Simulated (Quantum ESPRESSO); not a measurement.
# InP (F-43m): potentials for phonons, part 2 of 3

Wanted: the same phonon run on InP (F-43m) at several levels.

Quantum ESPRESSO 7.5; DFT LDA, scalar-relativistic, plane waves, PseudoDojo norm-conserving pseudopotentials.

So far. Step 2 (A first look): A gap of 0.48 eV opens on this mesh, so the crystal is taken as an insulator; the start stands at -1.4 GPa. Step 4 (Self-consistent run for the response): The cell stands at 0.0030 GPa, close enough for phonons. The relaxed cell has a = 5.823 Å (conventional setting).

The database entry behind the starting cell differs from later determinations by our own check (0.1 to 0.3 % short, probably kX units), so it need not match the best structure at ambient conditions.

## (5) Zone-centre response

At q = 0 one unit cell holds all displacements; symmetry groups them into irreducible representations that are solved one by one. The response to a field gives ε∞ and the Born charges, which polar modes need.

ph.in

```
phonons
&INPUTPH
  prefix = 'x'
  outdir = './tmp'
  fildyn = 'g.dyn'
  tr2_ph = 1.0d-18
  epsil  = .true.
/
0.000000000000 0.000000000000 0.000000000000
```

Run with:

```bash
> OMP_NUM_THREADS=1 mpirun -n 4 ph.x -nk 4 -in ph.in > ph.out
```

What it wrote:

```text
[banners, grids, parts of the stress and lines that vanish by symmetry left out]
[banner, memory and clock lines left out]
Program PHONON v.7.5

     ./tmp/x.save/

     IMPORTANT: XC functional enforced from input :
     Exchange-correlation= PW
                           (   1   4   0   0   0   0   0)
     Any further DFT definition will be discarded
     Please, verify this is what you really want

     G-vector sticks info

     Reading collected, re-writing distributed wavefunctions in ./tmp/

     Number and degeneracy of irreps per q-point
       N         xq(1)         xq(2)         xq(3)   N irreps
       1   0.000000000   0.000000000   0.000000000       2
        3   3

     Calculation of q =    0.0000000   0.0000000   0.0000000

     phonons

     bravais-lattice index     =            0
     lattice parameter (alat)  =       7.7804  a.u.
     unit-cell volume          =     333.0308 (a.u.)^3
     number of atoms/cell      =            2
     number of atomic types    =            2
     kinetic-energy cut-off    =      70.0000  Ry
     charge density cut-off    =     280.0000  Ry
     convergence threshold     =      1.0E-18
     beta                      =       0.7000
     number of iterations used =            4
     Exchange-correlation= PW
                           (   1   4   0   0   0   0   0)

     celldm(1)=    7.78036  celldm(2)=    0.00000  celldm(3)=    0.00000
     celldm(4)=    0.00000  celldm(5)=    0.00000  celldm(6)=    0.00000

     crystal axes: (cart. coord. in units of alat)
               a(1) = ( -0.7071  0.0000  0.7071 )
               a(2) = (  0.0000  0.7071  0.7071 )
               a(3) = ( -0.7071  0.7071  0.0000 )

     reciprocal axes: (cart. coord. in units 2 pi/alat)
               b(1) = ( -0.7071 -0.7071  0.7071 )
               b(2) = (  0.7071  0.7071  0.7071 )
               b(3) = ( -0.7071  0.7071 -0.7071 )

     Atoms inside the unit cell:

     Cartesian axes

     site n.  atom      mass           positions (alat units)
        1  In    114.8180   tau(    1) = (    0.00000    0.00000    0.00000  )
        2  P      30.9738   tau(    2) = (   -0.35355    0.35355    0.35355  )

     Computing dynamical matrix for
                    q = (   0.0000000   0.0000000   0.0000000 )

     25 Sym.Ops. (with q -> -q+G )

     G cutoff =  429.3366  (  26301 G-vectors)     FFT grid: ( 45, 45, 45)
     number of k points=    72
                       cart. coord. in units 2pi/alat
        k(    1) = (   0.0000000   0.0000000   0.0000000), wk =   0.0011574
        k(    2) = (  -0.0589256   0.0589256  -0.0589256), wk =   0.0092593
        k(    3) = (  -0.1178511   0.1178511  -0.1178511), wk =   0.0092593
        [... further k-points left out ...]

     PseudoPot. # 1 for In read from file:
     ./pseudo/In.upf
     Pseudo is Norm-conserving + core correction, Zval = 13.0
     Using radial grid of 1894 points,  6 beta functions with:
                l(1) =   0
                l(2) =   0
                l(3) =   1
                l(4) =   1
                l(5) =   2
                l(6) =   2

     PseudoPot. # 2 for P  read from file:
     ./pseudo/P.upf
     Pseudo is Norm-conserving + core correction, Zval =  5.0
     Using radial grid of 1298 points,  6 beta functions with:
                l(1) =   0
                l(2) =   0
                l(3) =   1
                l(4) =   1
                l(5) =   2
                l(6) =   2

     Mode symmetry, T_d (-43m)  point group:

     Electric field:
     Dielectric constant
     Born effective charges as d Force / d E

     Atomic displacements:
     There are    2 irreducible representations

     Representation     1      3 modes -  To be done

     Representation     2      3 modes -  To be done

     Alpha used in Ewald sum =   2.8000

     Electric Fields Calculation

      iter #   1   av.it.:   8.6
      thresh= 1.000E-02 alpha_mix =  0.700 |ddv_scf|^2 =  1.848E-07

      iter #   2   av.it.:  15.7
      thresh= 4.299E-05 alpha_mix =  0.700 |ddv_scf|^2 =  1.802E-08

      iter #   3   av.it.:  15.8
      thresh= 1.342E-05 alpha_mix =  0.700 |ddv_scf|^2 =  2.637E-10

      iter #   4   av.it.:  16.3
      thresh= 1.624E-06 alpha_mix =  0.700 |ddv_scf|^2 =  4.241E-11

      iter #   5   av.it.:  15.7
      thresh= 6.513E-07 alpha_mix =  0.700 |ddv_scf|^2 =  8.166E-13

      iter #   6   av.it.:  15.3
      thresh= 9.037E-08 alpha_mix =  0.700 |ddv_scf|^2 =  1.116E-14

      iter #   7   av.it.:  15.6
      thresh= 1.056E-08 alpha_mix =  0.700 |ddv_scf|^2 =  2.369E-16

      iter #   8   av.it.:  15.9
      thresh= 1.539E-09 alpha_mix =  0.700 |ddv_scf|^2 =  4.441E-19

     End of electric fields calculation

          Dielectric constant in cartesian axis

          (      13.169904126       0.000000000      -0.000000000 )
          (       0.000000000      13.169904126       0.000000000 )
          (      -0.000000000       0.000000000      13.169904126 )

          Effective charges (d Force / dE) in cartesian axis without acoustic sum rule applied (asr)

           atom    1  In    Mean Z*:        2.46911
      Ex  (        2.46911       -0.00000        0.00000 )
      Ey  (       -0.00000        2.46911        0.00000 )
      Ez  (        0.00000        0.00000        2.46911 )
           atom    2  P     Mean Z*:       -2.49186
      Ex  (       -2.49186       -0.00000       -0.00000 )
      Ey  (       -0.00000       -2.49186       -0.00000 )
      Ez  (       -0.00000        0.00000       -2.49186 )

          Effective charges Sum: Mean:       -0.02274
             -0.02274       -0.00000       -0.00000
             -0.00000       -0.02274        0.00000
             -0.00000        0.00000       -0.02274

          Effective charges (d Force / dE) in cartesian axis with asr applied:
           atom    1  In    Mean Z*:        2.48049
      E*x (        2.48049       -0.00000        0.00000 )
      E*y (       -0.00000        2.48049        0.00000 )
      E*z (        0.00000        0.00000        2.48049 )
           atom    2  P     Mean Z*:       -2.48049
      E*x (       -2.48049        0.00000       -0.00000 )
      E*y (        0.00000       -2.48049       -0.00000 )
      E*z (       -0.00000       -0.00000       -2.48049 )

     Representation #   1 modes #   1   2   3

     Self-consistent Calculation

      iter #   1   av.it.:   7.0
      thresh= 1.000E-02 alpha_mix =  0.700 |ddv_scf|^2 =  5.447E-08

      iter #   2   av.it.:  15.9
      thresh= 2.334E-05 alpha_mix =  0.700 |ddv_scf|^2 =  6.547E-09

      iter #   3   av.it.:  15.8
      thresh= 8.091E-06 alpha_mix =  0.700 |ddv_scf|^2 =  8.644E-11

      iter #   4   av.it.:  16.2
      thresh= 9.297E-07 alpha_mix =  0.700 |ddv_scf|^2 =  1.095E-11

      iter #   5   av.it.:  15.9
      thresh= 3.310E-07 alpha_mix =  0.700 |ddv_scf|^2 =  3.899E-14

      iter #   6   av.it.:  15.7
      thresh= 1.975E-08 alpha_mix =  0.700 |ddv_scf|^2 =  2.942E-16

[...]
End of self-consistent calculation

     Convergence has been achieved

     Representation #   2 modes #   4   5   6

     Self-consistent Calculation

[...]
iter #   3   av.it.:  16.1
      thresh= 7.661E-05 alpha_mix =  0.700 |ddv_scf|^2 =  4.239E-10

      iter #   4   av.it.:  16.2
      thresh= 2.059E-06 alpha_mix =  0.700 |ddv_scf|^2 =  7.946E-12

      iter #   5   av.it.:  15.4
      thresh= 2.819E-07 alpha_mix =  0.700 |ddv_scf|^2 =  7.437E-13

      iter #   6   av.it.:  16.0
      thresh= 8.624E-08 alpha_mix =  0.700 |ddv_scf|^2 =  3.707E-15

      iter #   7   av.it.:  15.5
      thresh= 6.089E-09 alpha_mix =  0.700 |ddv_scf|^2 =  1.097E-16

      iter #   8   av.it.:  16.0
      thresh= 1.048E-09 alpha_mix =  0.700 |ddv_scf|^2 =  1.702E-18

      iter #   9   av.it.:  15.7
      thresh= 1.304E-10 alpha_mix =  0.700 |ddv_scf|^2 =  6.958E-20

     End of self-consistent calculation

     Convergence has been achieved

     Number of q in the star =    1
     List of q in the star:
          1   0.000000000   0.000000000   0.000000000

          Dielectric constant in cartesian axis

          (      13.169904126       0.000000000      -0.000000000 )
          (       0.000000000      13.169904126       0.000000000 )
          (      -0.000000000       0.000000000      13.169904126 )

          Effective charges (d Force / dE) in cartesian axis without acoustic sum rule applied (asr)

           atom    1  In    Mean Z*:        2.46911
      Ex  (        2.46911       -0.00000        0.00000 )
      Ey  (       -0.00000        2.46911        0.00000 )
      Ez  (        0.00000        0.00000        2.46911 )
           atom    2  P     Mean Z*:       -2.49186
      Ex  (       -2.49186       -0.00000       -0.00000 )
      Ey  (       -0.00000       -2.49186       -0.00000 )
      Ez  (       -0.00000        0.00000       -2.49186 )

          Effective charges Sum: Mean:       -0.02274
             -0.02274       -0.00000       -0.00000
             -0.00000       -0.02274        0.00000
             -0.00000        0.00000       -0.02274

          Effective charges (d Force / dE) in cartesian axis with asr applied:
           atom    1  In    Mean Z*:        2.48049
      E*x (        2.48049       -0.00000        0.00000 )
      E*y (       -0.00000        2.48049        0.00000 )
      E*z (        0.00000        0.00000        2.48049 )
           atom    2  P     Mean Z*:       -2.48049
      E*x (       -2.48049        0.00000       -0.00000 )
      E*y (        0.00000       -2.48049       -0.00000 )
      E*z (       -0.00000       -0.00000       -2.48049 )

     Diagonalizing the dynamical matrix

     q = (    0.000000000   0.000000000   0.000000000 )

 **************************************************************************
     freq (    1) =      -0.019090 [THz] =      -0.636788 [cm-1]
     freq (    2) =      -0.019090 [THz] =      -0.636788 [cm-1]
     freq (    3) =      -0.019090 [THz] =      -0.636788 [cm-1]
     freq (    4) =       9.119537 [THz] =     304.194999 [cm-1]
     freq (    5) =       9.119537 [THz] =     304.194999 [cm-1]
     freq (    6) =       9.119537 [THz] =     304.194999 [cm-1]
 **************************************************************************

     Mode symmetry, T_d (-43m)  point group:

     freq (   1-   3) =         -0.6  [cm-1]   --> T_2  G_15 P_4   I+R
     freq (   4-   6) =        304.2  [cm-1]   --> T_2  G_15 P_4   I+R
```

Run time: 7.2 min. Hardware: 4 MPI ranks of Arm Neoverse V1, shared host; 29 min of CPU time.

This step gave:

```yaml
miss_of_the_charge_sum_rule: 0.02275 e
largest_acoustic_frequency_at_the_zone_centre_before_the_sum_rule: -0.64 cm⁻¹
highest_optical_zone_centre_mode_no_lo_to_term: 304.2 cm⁻¹
lowest_optical_zone_centre_mode: 304.2 cm⁻¹
mean_high_frequency_dielectric_constant: 13.17
largest_born_charge_in_size_third_of_the_trace: 2.492 e
```

Born charge (rows field, columns displacement), before the sum rule (e), principal values of the symmetric part by kind of site:

| atom | atoms with these values | low | middle | high | mean |
| --- | --- | --- | --- | --- | --- |
| In1 | 1 | 2.47 | 2.47 | 2.47 | 2.47 |
| P2 | 1 | -2.49 | -2.49 | -2.49 | -2.49 |

In full for In1:

```
2.47 0.00 0.00
0.00 2.47 0.00
0.00 0.00 2.47
```

High-frequency dielectric tensor:

```
13.17  0.00  0.00
 0.00 13.17  0.00
 0.00  0.00 13.17
```

The acoustic modes at Γ come out as far as 0.6 cm⁻¹ from zero, where they should vanish, a small numerical error; the Born charges miss their sum rule by 0.023 e, which is fair.

## (6) Zone-centre analysis

A rigid shift of the crystal must cost nothing, but grids and finite bases break this; the acoustic sum rule is imposed before the matrix is diagonalised again. With Born charges the intensities follow, and the static dielectric tensor.

dynmat.in

```
&INPUT
  fildyn = 'g.dyn'
  asr    = 'simple'
  fileig = 'dynmat.eig'
  lperm  = .true.
/
```

Run with:

```bash
> dynmat.x -in dynmat.in > dynmat.out
```

What it wrote:

```text
[banner, memory and clock lines left out]
Program DYNMAT v.7.5

     Reading Dynamical Matrix from file g.dyn
     ...Force constants read
     ...epsilon and Z* read
     A direction for q was not specified:TO-LO splitting will be absent

     Polarizability (A^3 units)
     multiply by 0.197760 for Clausius-Mossotti correction
        47.793091    0.000000   -0.000000
         0.000000   47.793091    0.000000
        -0.000000    0.000000   47.793091

     IR activities are in (D/A)^2/amu units

# mode   [cm-1]    [THz]      IR
    1      0.00    0.0000    0.0000
    2      0.00    0.0000    0.0000
    3      0.00    0.0000    0.0000
    4    304.19    9.1195    5.8193
    5    304.19    9.1195    5.8193
    6    304.19    9.1195    5.8193

Electronic dielectric permittivity tensor (relative, adimensional)
        13.169904    0.000000   -0.000000
         0.000000   13.169904    0.000000
        -0.000000    0.000000   13.169904

 ... with zone-center polar mode contributions
        15.887809    0.000000    0.000000
         0.000000   15.887809    0.000000
         0.000000    0.000000   15.887809
```

Elapsed: 0.45 s, on 1 thread.

This step gave:

```yaml
mean_static_dielectric_constant: 15.89
```

Unit eigenvectors of the mass-weighted matrix after the sum rule; no LO-TO term. Modes at Γ, with each element's share of the kinetic energy:

| mode | frequency (cm⁻¹) | symmetry | In % | P % |
| --- | --- | --- | --- | --- |
| 1 | 0.0 | acoustic | 79 | 21 |
| 2 | 0.0 | acoustic | 79 | 21 |
| 3 | 0.0 | acoustic | 79 | 21 |
| 4 | 304.2 | T2 | 21 | 79 |
| 5 | 304.2 | T2 | 21 | 79 |
| 6 | 304.2 | T2 | 21 | 79 |

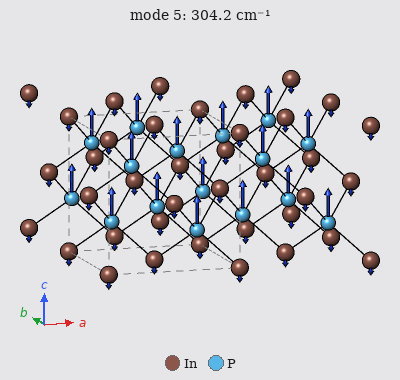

Displacement patterns of mode 5 at Γ; arrows are exaggerated. Bonds to atoms that aren't drawn are left out. 2×2×1 conventional cells are drawn. Some periodic images of atoms are drawn too.

Degenerate modes summed, no LO-TO term. Infrared lines, with heights relative to the strongest:

| position (cm⁻¹) | lines merged | label | IR intensity, relative |
| --- | --- | --- | --- |
| 304 | 3 | T2 | 100 |

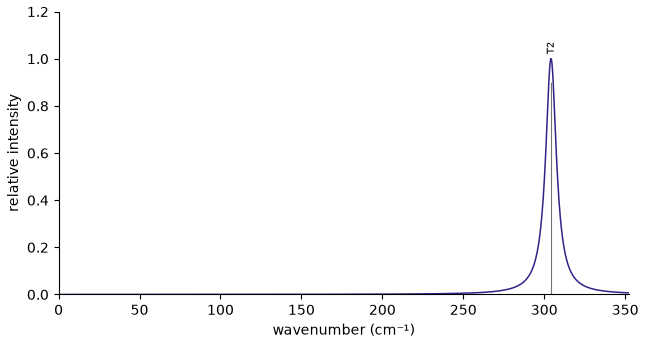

The infrared spectrum, broadened with Lorentzians of width 8 cm⁻¹; bars mark the lines.

Static dielectric tensor (ions relaxed, fixed cell):

```
15.89  0.00  0.00
 0.00 15.89  0.00
 0.00  0.00 15.89
```

The rule moves no optical mode by more than 0.1 cm⁻¹.

## (7) The LO-TO splitting (1 0 0)

A longitudinal polar mode sets up a macroscopic field that stiffens it; the term hangs on the direction from which q goes to zero.

dynmat.in

```
&INPUT
  fildyn = 'g.dyn'
  asr    = 'simple'
  fileig = 'dynmat.eig'
  q(1)   = 1.0
  q(2)   = 0.0
  q(3)   = 0.0
/
```

Run with:

```bash
> dynmat.x -in dynmat.in > dynmat.out
```

What it wrote:

```text
[banner, memory and clock lines left out]
Program DYNMAT v.7.5

     Reading Dynamical Matrix from file g.dyn
     ...Force constants read
     ...epsilon and Z* read

     Polarizability (A^3 units)
     multiply by 0.197760 for Clausius-Mossotti correction
        47.793091    0.000000   -0.000000
         0.000000   47.793091    0.000000
        -0.000000    0.000000   47.793091

     IR activities are in (D/A)^2/amu units

# mode   [cm-1]    [THz]      IR
    1     -0.00   -0.0000    0.0000
    2      0.00    0.0000    0.0000
    3      0.00    0.0000    0.0000
    4    304.19    9.1195    5.8193
    5    304.19    9.1195    5.8193
    6    334.11   10.0164    5.8193
```

Run time: 0.45 s. Hardware: 1 thread.

This step gave:

- highest mode moved by the LO-TO term: 334.1 cm⁻¹

Zone-centre frequencies as printed; negative means imaginary. Modes:

| mode | frequency (cm⁻¹) |
| --- | --- |
| 1 | 0 |
| 2 | 0 |
| 3 | 0 |
| 4 | 304.2 |
| 5 | 304.2 |
| 6 | 334.1 |

The field moves one mode, from 304 to 334 cm⁻¹; the others stay.

## (8) Relaxation, LDA, JTH PAW

Each level has its own equilibrium cell, and frequencies belong to that cell.

The potential files change with the level, under the same file names as before.

This step: DFT LDA, scalar-relativistic, plane waves, JTH PAW pseudopotentials (Quantum ESPRESSO 7.5).

relax.in

```
&CONTROL
  calculation   = 'vc-relax'
  prefix        = 'x'
  outdir        = './tmp'
  pseudo_dir    = './pseudo'
  tprnfor       = .true.
  tstress       = .true.
  forc_conv_thr = 2.0d-05
  etot_conv_thr = 1.0d-07
  nstep         = 40
/
&SYSTEM
  ibrav       = 0
  nat         = 2
  ntyp        = 2
  ecutwfc     = 48
  ecutrho     = 240.0
  occupations = 'fixed'
  nbnd        = 11
/
&ELECTRONS
  conv_thr         = 1.0d-11
  mixing_beta      = 0.7
  electron_maxstep = 100
/
&IONS
/
&CELL
  press_conv_thr = 0.2
/
ATOMIC_SPECIES
 In    114.8180  In.upf
 P      30.9738  P.upf
CELL_PARAMETERS angstrom
    -2.911293196    0.000000000    2.911293196
     0.000000000    2.911293196    2.911293196
    -2.911293196    2.911293196    0.000000000
ATOMIC_POSITIONS crystal
 In     0.000000000   0.000000000   0.000000000
 P      0.250000000   0.250000000   0.250000000
K_POINTS automatic
 10 10 10 0 0 0
```

Run with:

```bash
> OMP_NUM_THREADS=1 mpirun -n 4 pw.x -nk 4 -in relax.in > relax.out
```

What it wrote:

```text
[banners, grids, parts of the stress and lines that vanish by symmetry left out]
[banner, memory and clock lines left out]
Program PWSCF v.7.5

[...]
kinetic-energy cutoff     =      48.0000  Ry
     charge density cutoff     =     240.0000  Ry
     scf convergence threshold =      1.0E-11
[...]
energy convergence thresh.=      1.0E-07
     force convergence thresh. =      2.0E-05
     press convergence thresh. =      2.0E-01
     Exchange-correlation= SLA PW NOGX NOGC
                           (   1   4   0   0   0   0   0)
[...]
24 Sym. Ops. (no inversion) found
[...]
number of k points=    47
[...]
End of self-consistent calculation
[...]
highest occupied, lowest unoccupied level (ev):     6.7754    7.3464
!    total energy              =    -453.63437518 Ry
[...]
convergence has been achieved in  11 iterations
[...]
charge density cutoff     =     240.0000  Ry
     scf convergence threshold =      1.0E-13
[...]
press convergence thresh. =      2.0E-01
     Exchange-correlation= SLA PW NOGX NOGC
                           (   1   4   0   0   0   0   0)
[...]
24 Sym. Ops. (no inversion) found
[...]
number of k points=    47
[...]
c_bands:  1 eigenvalues not converged
[...]
End of self-consistent calculation
[...]
highest occupied, lowest unoccupied level (ev):     6.7571    7.3204
!    total energy              =    -453.63437958 Ry
[...]
convergence has been achieved in  15 iterations
[...]
atom    1 type  1   force =     0.00000000    0.00000000    0.00000000
     atom    2 type  2   force =    -0.00000000   -0.00000000   -0.00000000
     Total force =     0.000000     Total SCF correction =     0.000000
[...]
total   stress  (Ry/bohr**3)                   (kbar)     P=       -0.02
[...]
XML data file, charge density, pseudopotentials, collected wavefunctions
```

It took 36 s on 4 MPI ranks; 2.4 min of CPU time.

Little changed from the start: no atom moved by 0.005 Å and no cell edge by 0.1 %.

This step gave:

```yaml
volume_per_atom: 24.71 Å³
pressure: -0.002 GPa
gap_on_the_k_mesh: 0.5633 eV
```

## (9) Self-consistent run for the response, LDA, JTH PAW

scf.in

```
&CONTROL
  calculation = 'scf'
  prefix      = 'x'
  outdir      = './tmp'
  pseudo_dir  = './pseudo'
  tprnfor     = .true.
  tstress     = .true.
/
&SYSTEM
  ibrav       = 0
  nat         = 2
  ntyp        = 2
  ecutwfc     = 40.0
  ecutrho     = 200.0
  occupations = 'fixed'
  nbnd        = 11
/
&ELECTRONS
  conv_thr         = 1.0d-12
  mixing_beta      = 0.7
  electron_maxstep = 100
/
ATOMIC_SPECIES
 In    114.8180  In.upf
 P      30.9738  P.upf
CELL_PARAMETERS angstrom
    -2.912680495    0.000000000    2.912680495
     0.000000000    2.912680495    2.912680495
    -2.912680495    2.912680495    0.000000000
ATOMIC_POSITIONS crystal
 In     0.000000000   0.000000000   0.000000000
 P      0.250000000   0.250000000   0.250000000
K_POINTS automatic
 12 12 12 0 0 0
```

Run with:

```bash
> OMP_NUM_THREADS=1 mpirun -n 4 pw.x -nk 4 -in scf.in > scf.out
```

What it wrote:

```text
[banners, grids, parts of the stress and lines that vanish by symmetry left out]
[banner, memory and clock lines left out]
Program PWSCF v.7.5

[...]
kinetic-energy cutoff     =      40.0000  Ry
     charge density cutoff     =     200.0000  Ry
     scf convergence threshold =      1.0E-12
[...]
Exchange-correlation= SLA PW NOGX NOGC
                           (   1   4   0   0   0   0   0)
[...]
24 Sym. Ops. (no inversion) found
[...]
number of k points=    72
[...]
End of self-consistent calculation
[...]
highest occupied, lowest unoccupied level (ev):     6.7569    7.3200
!    total energy              =    -453.63353751 Ry
[...]
convergence has been achieved in  12 iterations
[...]
atom    1 type  1   force =     0.00000000    0.00000000   -0.00000000
     atom    2 type  2   force =    -0.00000000   -0.00000000    0.00000000
     Total force =     0.000000     Total SCF correction =     0.000000
[...]
total   stress  (Ry/bohr**3)                   (kbar)     P=       -3.96
[...]
XML data file, charge density, pseudopotentials, collected wavefunctions
```

Elapsed: 6.5 s, on 4 MPI ranks.

This step gave:

```
pressure          : -0.3960 GPa
gap on the k-mesh : 0.5631 eV
```

[end of part 2 of 3]

[Host names and launcher messages were left out of these logs when they were recorded.]

[Logs are printed without paths, hosts, clocks, repeated set-up lines and the standing remarks that a program may print on its own settings, such as how far it seeks lower states.]

[Hosts, paths, dates, database ids (printed as entryN), source tags and the programs' standing remarks are cut or masked in the printed files.]
